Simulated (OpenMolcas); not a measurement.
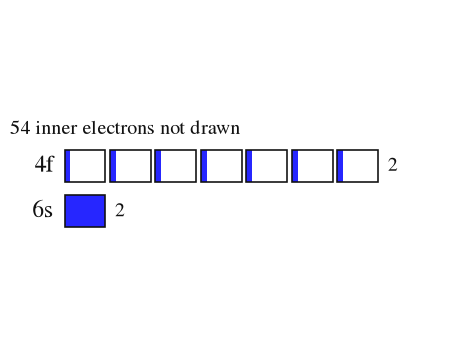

The outer shells of the leading configuration of the lowest level: a box for each of the 2l + 1 orbitals, shaded by the share of the shell that is filled, with the electron count at the right.

Run report: Pr⁺, multiconfigurational calculation (part 1 of 2)

- system: Pr⁺.
- method: state-averaged CASSCF, active space 2 electrons in the shell 4f, basis ANO-RCC-VDZP, DKH2 scalar Hamiltonian, spin-orbit coupling by RASSI with atomic mean-field integrals (OpenMolcas)

### The input
```
&GATEWAY
Coord
1

Pr 0.0 0.0 0.0
Basis=ANO-RCC-VDZP
Group=XYZ
NoMove
AngMom=0.0 0.0 0.0
AMFI
&SEWARD
&RASSCF
FileOrb=start.orb
Symmetry=1
Spin=3
nActEl=2 0 0
Inactive=16 12
Ras2=0 7
CIRoot=21 21 1
SDav=21
CIMx=300
Iter=120 100
PrWF=0.3
OrbListing=Nothing
MaxOrb=0
Atom
>>> COPY $Project.JobIph JOB001
&RASSCF
FileOrb=start.orb
Symmetry=1
Spin=1
nActEl=2 0 0
Inactive=16 12
Ras2=0 7
CIRoot=28 28 1
SDav=28
CIMx=300
Iter=120 100
PrWF=0.3
OrbListing=Nothing
MaxOrb=0
Atom
>>> COPY $Project.JobIph JOB002
&RASSI
NrOfJobIphs=2 21 27
1 2 3 4 5 6 7 8 9 10 11 12 13 14 15 16 17 18 19 20 21
1 2 3 4 5 6 7 8 9 10 11 12 13 14 15 16 17 18 19 20 21 22 23 24 25 26 27
IphNames
JOB001
JOB002
EJob
SpinOrbit
DIPRint=1.0
SOCoupling=1000.0
Subsets=2
MEES
Property=10
'ANGMOM' 1 'ANGMOM' 2 'ANGMOM' 3 'MLTPL  1' 1 'MLTPL  1' 2 'MLTPL  1' 3
'AMFI' 1 'AMFI' 2 'AMFI' 3 'MLTPL  2' 6
SOProperty=3
'ANGMOM' 1 'ANGMOM' 2 'ANGMOM' 3
```

The file start.orb holds starting orbitals from an earlier step. A driver script formed the levels outside the program, from RASSI's spin-orbit matrix and the active-space energies, averaged over the components of each term or state.

Hardware: 1 CPU thread, shared host.

Command:
```bash
OMP_NUM_THREADS=1 MOLCAS_MEM=2252 MOLCAS_PROJECT=a pymolcas a.inp > a.log  # once for each step of the input, in one work folder
```

### Log (extracts)
```
--- SEWARD ---
Basis set label: PR.ANO-RCC...7S6P4D2F1G.

      Electronic valence basis set:
      ------------------
      Associated Effective Charge  59.000000 au
      Associated Actual Charge     59.000000 au
      Nuclear Model: Point charge

      Shell  nPrim  nBasis  Cartesian Spherical Contaminant
         s      25       7        X
         p      22       6        X
         d      15       4                 X
         f      11       2                 X
         g       4       1                 X
                  Relativistic Douglas-Kroll-Hess integrals:
                    - DKH order of Hamiltonian: 2
                    - DKH order of Properties : 0
                  Atomic mean-field integrals
--- RASSCF ---
Wave function specifications:
      -----------------------------

      Number of closed shell electrons          56
      Number of electrons in active shells       2
      Max number of holes in RAS1 space          0
      Max nr of electrons in RAS3 space          0
      Number of inactive orbitals               28
      Number of active orbitals                  7
      Number of secondary orbitals              33
      Spin quantum number                      1.0
      State symmetry                             1
Orbital specifications:
      -----------------------

      Symmetry species                           1   2
                                                ag  au
      Frozen orbitals                            0   0
      Inactive orbitals                         16  12
      Active orbitals                            0   7
      RAS1 orbitals                              0   0
      RAS2 orbitals                              0   7
      RAS3 orbitals                              0   0
      Secondary orbitals                        20  13
      Deleted orbitals                           0   0
      Number of basis functions                 36  32
      Number of CSFs                            21
      Number of root(s) required                21
      Iter CI   SX   CI       RASSCF       Energy    max ROT     max BLB   max BLB  Level Ln srch  Step   QN
          iter iter root      energy       change     param      element    value   shift minimum  type update
 Nr of preliminary CI iterations:   1
      Total energies have been shifted. Add                -9000.00 au
        1   1    6    0  -229.43271086    0.00E+00  -1.16E-01*  10  23 2 -1.50E-01*  0.00   0.00    SX    NO
        2   1    5    0  -229.47356175   -4.09E-02*  8.14E-02   10  23 1  6.52E-02*  0.00   0.00    SX    NO
        3   1    5    0  -229.47841980   -4.86E-03* -5.89E-02   11  24 1 -4.13E-02*  0.00   0.00    SX    NO
        4   1    5    0  -229.48183622   -3.42E-03* -4.02E-02   13  26 1  2.99E-02*  0.00   0.00    SX    NO
        5   1    5    0  -229.48300449   -1.17E-03* -1.57E-02   13  26 1 -2.11E-02*  0.00   0.57    LS   YES
        6   1    4    0  -229.48447921   -1.47E-03* -2.23E-03   16  17 1  1.19E-03*  0.00   1.09    QN   YES
        7   1    4    0  -229.48449399   -1.48E-05* -2.49E-04   16  17 1  2.66E-04*  0.00   1.01    QN   YES
        8   1    4    0  -229.48449412   -1.36E-07*  9.30E-05   16  17 1  7.39E-05   0.00   1.35    QN   YES
        9   1    2    0  -229.48449413   -1.01E-08*  4.20E-07   15  17 1 -1.46E-06   0.00   1.00    QN   YES
       10   1    2    0  -229.48449413    1.46E-11   3.22E-08   15  17 1 -1.36E-07   0.00   0.03    QN   YES
      Convergence after 10 iterations
       11   1    2    0  -229.48449413    1.82E-12   3.22E-08   11  24 2 -3.77E-08   0.00   0.03    QN   YES
      Natural orbitals and occupation numbers for root  1
      sym 2:  -0.000000   0.598924   0.374978   0.598924   0.374978   0.026097   0.026097
      Natural orbitals and occupation numbers for root  2
      sym 2:  -0.000000   0.015127   0.578412   0.015127   0.406462   0.406462   0.578412
      Natural orbitals and occupation numbers for root  3
      sym 2:   0.106575   0.106575   0.658299   0.235125   0.000000   0.658299   0.235125
::    RASSCF root number  1 Total energy:  -9229.51155654
::    RASSCF root number  2 Total energy:  -9229.51155654
::    RASSCF root number  3 Total energy:  -9229.51155654
::    RASSCF root number  4 Total energy:  -9229.51155654
::    RASSCF root number  5 Total energy:  -9229.51155654
::    RASSCF root number  6 Total energy:  -9229.51155654
::    RASSCF root number  7 Total energy:  -9229.51155654
::    RASSCF root number  8 Total energy:  -9229.51155654
::    RASSCF root number  9 Total energy:  -9229.51155654
::    RASSCF root number 10 Total energy:  -9229.51155654
::    RASSCF root number 11 Total energy:  -9229.51155654
::    RASSCF root number 12 Total energy:  -9229.48449413
::    RASSCF root number 13 Total energy:  -9229.48449413
::    RASSCF root number 14 Total energy:  -9229.48449413
::    RASSCF root number 15 Total energy:  -9229.48449413
::    RASSCF root number 16 Total energy:  -9229.48449413
::    RASSCF root number 17 Total energy:  -9229.48449413
::    RASSCF root number 18 Total energy:  -9229.48449413
::    RASSCF root number 19 Total energy:  -9229.38526530
::    RASSCF root number 20 Total energy:  -9229.38526530
::    RASSCF root number 21 Total energy:  -9229.38526530
--- RASSCF ---
Wave function specifications:
      -----------------------------

      Number of closed shell electrons          56
      Number of electrons in active shells       2
      Max number of holes in RAS1 space          0
      Max nr of electrons in RAS3 space          0
      Number of inactive orbitals               28
      Number of active orbitals                  7
      Number of secondary orbitals              33
      Spin quantum number                      0.0
      State symmetry                             1
Orbital specifications:
      -----------------------

      Symmetry species                           1   2
                                                ag  au
      Frozen orbitals                            0   0
      Inactive orbitals                         16  12
      Active orbitals                            0   7
      RAS1 orbitals                              0   0
      RAS2 orbitals                              0   7
      RAS3 orbitals                              0   0
      Secondary orbitals                        20  13
      Deleted orbitals                           0   0
      Number of basis functions                 36  32
      Number of CSFs                            28
      Number of root(s) required                28
      Iter CI   SX   CI       RASSCF       Energy    max ROT     max BLB   max BLB  Level Ln srch  Step   QN
          iter iter root      energy       change     param      element    value   shift minimum  type update
 Nr of preliminary CI iterations:   1
      Total energies have been shifted. Add                -9000.00 au
        1   1    2    0  -229.42088781    0.00E+00  -1.70E-02   16  29 2 -4.56E-03*  0.00   0.00    SX    NO
        2   1    5    0  -229.42125298   -3.65E-04*  7.75E-03   12  23 2 -6.73E-03*  0.00   0.00    SX    NO
        3   1    5    0  -229.42132150   -6.85E-05*  5.60E-03   12  26 1  4.67E-03*  0.00   0.00    SX    NO
        4   1    5    0  -229.42135435   -3.28E-05* -3.99E-03   12  26 1 -3.31E-03*  0.00   0.00    SX    NO
        5   1    4    0  -229.42137156   -1.72E-05* -1.64E-03   12  26 1  2.36E-03*  0.00   0.59    LS   YES
        6   1    3    0  -229.42138885   -1.73E-05* -1.73E-05   12  26 1  3.35E-05   0.00   1.01    QN   YES
        7   1    2    0  -229.42138885   -2.14E-09   2.73E-06   16  17 1 -2.96E-06   0.00   1.02    QN   YES
      Convergence after  7 iterations
        8   1    2    0  -229.42138885   -1.64E-11   2.73E-06   16  17 1 -6.63E-07   0.00   1.02    QN   YES
      Natural orbitals and occupation numbers for root  1
      sym 2:   0.772410   0.000003   0.204003   0.049914   0.060353   0.231062   0.682256
      Natural orbitals and occupation numbers for root  2
      sym 2:   0.009505   0.683272   0.442327   0.536829   0.003602   0.210287   0.114177
      Natural orbitals and occupation numbers for root  3
      sym 2:   0.563294   0.772621   0.029179   0.223561   0.080955   0.223483   0.106907
::    RASSCF root number  1 Total energy:  -9229.48036881
::    RASSCF root number  2 Total energy:  -9229.48036881
::    RASSCF root number  3 Total energy:  -9229.48036881
::    RASSCF root number  4 Total energy:  -9229.48036881
::    RASSCF root number  5 Total energy:  -9229.48036881
::    RASSCF root number  6 Total energy:  -9229.48036881
::    RASSCF root number  7 Total energy:  -9229.48036881
::    RASSCF root number  8 Total energy:  -9229.48036881
::    RASSCF root number  9 Total energy:  -9229.48036881
::    RASSCF root number 10 Total energy:  -9229.41673160
::    RASSCF root number 11 Total energy:  -9229.41673160
::    RASSCF root number 12 Total energy:  -9229.41673160
::    RASSCF root number 13 Total energy:  -9229.41673160
::    RASSCF root number 14 Total energy:  -9229.41673160
::    RASSCF root number 15 Total energy:  -9229.39679395
::    RASSCF root number 16 Total energy:  -9229.39679395
::    RASSCF root number 17 Total energy:  -9229.39679395
::    RASSCF root number 18 Total energy:  -9229.39679395
::    RASSCF root number 19 Total energy:  -9229.39679395
::    RASSCF root number 20 Total energy:  -9229.39679395
::    RASSCF root number 21 Total energy:  -9229.39679395
::    RASSCF root number 22 Total energy:  -9229.39679395
::    RASSCF root number 23 Total energy:  -9229.39679395
::    RASSCF root number 24 Total energy:  -9229.39679395
::    RASSCF root number 25 Total energy:  -9229.39679395
::    RASSCF root number 26 Total energy:  -9229.39679395
::    RASSCF root number 27 Total energy:  -9229.39679395
::    RASSCF root number 28 Total energy:  -9229.23358921
```

(Continued in part 2.) Outcome of the run: converged.

Cost: the OpenMolcas run behind this needed 8 s of wall time on one thread (processor not recorded).
